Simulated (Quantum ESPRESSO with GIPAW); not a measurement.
# Which form of GaPO4? 31P NMR of its polymorphs

All values are calculated: GIPAW with PBEsol, plane-wave PAW files from pslibrary 1.0.0 recipes, without spin-orbit coupling (Quantum ESPRESSO with GIPAW, a patched development version). To turn shieldings into shifts, lines fitted to measured solids are used. 31P: δ = (270.1 − σ) / 1.143, zero at H3PO4 85%, fitted to 5 measured values, from AlPO4, BPO4, CsH2PO4, Li3PO4 and NH4H2PO4, with a scatter of 0.84 ppm r.m.s., on σ without the shape term. Kinds of site that fitted badly were split off after the misses were seen, so the scatter is that of the points kept. Spans are on the shift scale, from tensors without the shape term.

Some cells are computed entries of the Materials Project and may be hypothetical forms.

2 structures of GaPO4 from crystal databases, some of which may be hypothetical or stable only far from ambient conditions:

| form | space group | atoms in the primitive cell | its edges (Å) | geometry | P sites |
| --- | --- | --- | --- | --- | --- |
| A | P3_121 | 18 | 4.90, 4.90, 11.03 | atoms relaxed | PO4, Q4(4Ga) (3 atoms) |
| B | I-4 | 6 | 5.07, 5.07, 5.07 | atoms relaxed | PO4, Q4(4Ga) (1 atom) |

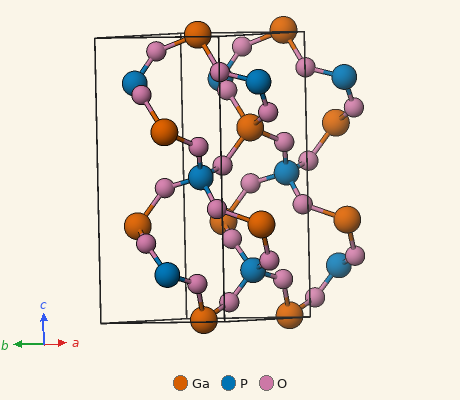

Form A (gallium orange, phosphorus blue, oxygen pink). 2×1×1 cells are drawn. Some periodic images of atoms are drawn too.

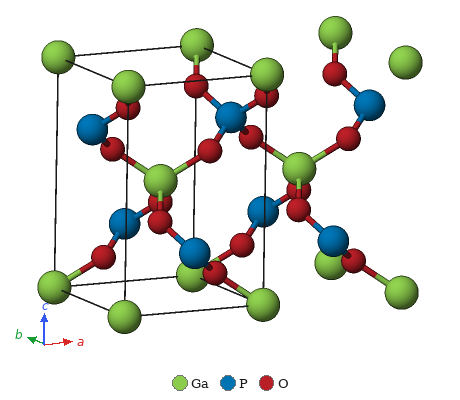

Form B (gallium green, phosphorus blue, oxygen red). Bonds to atoms that aren't drawn are left out. 2×1×1 conventional cells are drawn. Some periodic images of atoms are drawn too.

One of them gives these 31P lines:

| δ_iso (ppm) | relative area | span (ppm) |
| --- | --- | --- |
| -9.0 | 1 | 9.2 |

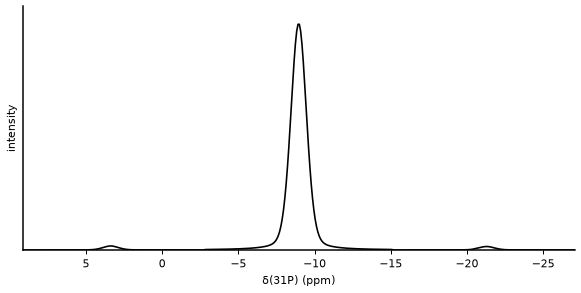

Simulated spectrum: 31P MAS at 5 kHz, 23.5 T (405.4 MHz), lines broadened by 1.2 ppm; rigid lattice, with dipolar and J couplings left out. Lines over 1.5 % of the strongest (ppm: area): 3.4: 0.02, -9.0: 1.00, -21.3: 0.02.

**Question.** Which form is it?

Form B (I-4). The calculated lines of all forms:

| form | δ_iso (ppm) | relative area | span (ppm) |
| --- | --- | --- | --- |
| A | -10.8 | 1 | 16.5 |
| B | -9.0 | 1 | 9.2 |

What tells it apart: from A, the span (9 against 17 ppm).

Measured cost of this study's runs, whether or not they are used above (PBEsol, GaPO4, cutoff 70 Ry), on shared hosts:

| program | run | atoms | k-mesh | hardware | wall time |
| --- | --- | --- | --- | --- | --- |
| Quantum ESPRESSO's pw.x | SCF | 6 | 6×6×6 | 4 MPI ranks of Arm Neoverse V1 | 6.1 min |
| Quantum ESPRESSO's gipaw.x | NMR shieldings | 6 | 6×6×6 | 4 MPI ranks of Arm Neoverse V1 | 30 min |
| Quantum ESPRESSO's pw.x | SCF | 18 | 3×3×2 | 8 MPI ranks of Arm Neoverse V2 | 4.7 min |
| Quantum ESPRESSO's gipaw.x | NMR shieldings | 18 | 3×3×2 | 8 MPI ranks of Arm Neoverse V2 | 18 min |

Each time is that of one step. Some steps read the files of earlier runs, which need not all be listed here.

[Hosts, paths, dates, database ids (printed as entryN), source tags and the programs' standing remarks are cut or masked in the printed files.]

[This study's Quantum ESPRESSO runs used a patched development version (8.0dev).]
